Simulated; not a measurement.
# Charge states of V_Ga(2) in Ga₂O₃

A Ga vacancy (V_Ga(2)) in Ga₂O₃ (C2/m), in a supercell of 120 atoms, by r²SCAN. The number in brackets tells inequivalent sites apart, in the order of the run's input. Formation energies are given under O-rich conditions. The solid line is the lowest formation energy, dotted lines continue each charge state, and the slope is the charge.

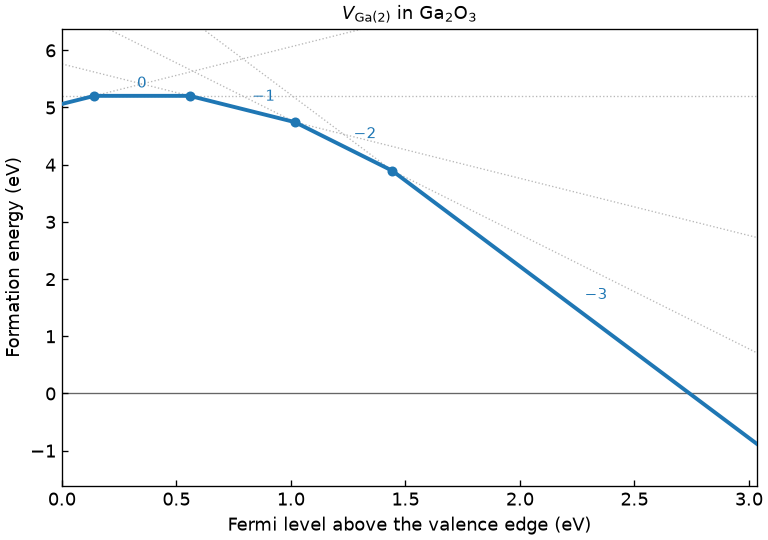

## Questions

1. Which charge state is the lowest with the Fermi level 1.2 eV above the valence edge, and what does the defect cost there?
2. Where is the level ε(−2/−3)?

## Answers

1. −2, at 4.38 eV.
2. 1.44 eV above the valence edge, which is 1.59 eV below the conduction edge.

Levels within about 0.2 eV of a band edge can't be told from shallow ones in a cell of 120 atoms. Where a line runs below zero the crystal would take up the defect until the Fermi level has moved. Charge states from +1 to −3 were run. Charged states carry corrections for the periodic images and the potential's zero, of up to 1.97 eV. The gap is 3.04 eV in r²SCAN, as a rule still less than the measured one. Each limit is set by that element alone; where another compound of these elements is stable, the true range is narrower.

Unless a measurement is named, the values are calculated.

Wall times in the study that this comes from, which may hold more runs than are used here, on shared hosts:

| run | level | formula | atoms | charge | k-mesh | cutoff | hardware | runs | wall time |
| --- | --- | --- | --- | --- | --- | --- | --- | --- | --- |
| cell relaxation | r2SCAN | Ga2O3 | 10 | 0 | 9×9×5 | 500 eV | 1 × NVIDIA GB200 (shared by up to 2 runs) with 32 threads of Arm Neoverse V2 | 1 | 5.5 s |
| SCF | r2SCAN | Ga2O3 | 10 | 0 | 9×9×5 | 500 eV | 1 × NVIDIA GB200 (shared by up to 2 runs) with 32 threads of Arm Neoverse V2 | 1 | 1.9 s |
| SCF | r2SCAN | Ga2O3 | 120 | 0 | 1×1×1 | 500 eV | 1 × NVIDIA GB200 (shared by up to 2 runs) with 32 threads of Arm Neoverse V2 | 1 | 2 s |
| relaxation of atoms | r2SCAN | Ga2O3 | 120 | 0 | 1×1×1 | 500 eV | 1 × NVIDIA GB200 (shared by up to 2 runs) with 32 threads of Arm Neoverse V2 | 2 | 2.9 to 5.8 s each |
| relaxation of atoms | r2SCAN | Ga47O72 | 119 | -3 to +1 | 1×1×1 | 500 eV | 1 × NVIDIA GB200 (shared by up to 2 runs) with 32 threads of Arm Neoverse V2 | 3 | 8.2 to 19 s each |
| relaxation of atoms | r2SCAN, spin-polarised | Ga47O72 | 119 | -2 to +1 | 1×1×1 | 500 eV | 1 × NVIDIA GB200 (shared by up to 2 runs) with 32 threads of Arm Neoverse V2 | 5 | 33 to 54 s each |
| relaxation of atoms | r2SCAN | Ga2O3 | 20 | 0 | 1×3×2 | 500 eV | 1 × NVIDIA GB200 (shared by up to 2 runs) with 32 threads of Arm Neoverse V2 | 1 | 3.1 s |
| SCF and bands | r2SCAN | Ga2O3 | 10 | 0 | 9×9×5 | 500 eV | 1 × NVIDIA GB200 (shared by up to 2 runs) with 32 threads of Arm Neoverse V2 | 2 | 5 to 8.7 s each |
| SCF, from a saved state | r2SCAN | Ga47O72 | 119 | -3 to +1 | 2×2×2 | 500 eV | 1 × NVIDIA GB200 (shared by up to 2 runs) with 32 threads of Arm Neoverse V2 | 3 | 9.2 to 10 s each |
| SCF, from a saved state | r2SCAN, spin-polarised | Ga47O72 | 119 | 0 | 2×2×2 | 500 eV | 1 × NVIDIA GB200 (shared by up to 2 runs) with 32 threads of Arm Neoverse V2 | 6 | 13 to 28 s each |
| SCF and fields at the nuclei, from a saved state | r2SCAN, spin-polarised | Ga47O72 | 119 | -2 to +1 | 2×2×2 | 500 eV | 1 × NVIDIA GB200 (shared by up to 2 runs) with 32 threads of Arm Neoverse V2 | 5 | 17 to 24 s each |
| SCF | r2SCAN | Ga2O3 | 20 | 0 | 2×6×4 | 500 eV | 1 × NVIDIA GB200 (shared by up to 2 runs) with 32 threads of Arm Neoverse V2 | 1 | 1.4 s |
| place-levels (post-processing) | r2SCAN | Ga47O72 | 119 | 0 | – | – | 32 threads of Arm Neoverse V2 | 1 | 1.1 s |

Each time is that of one step. Some steps read the files of earlier runs, which need not all be listed here.
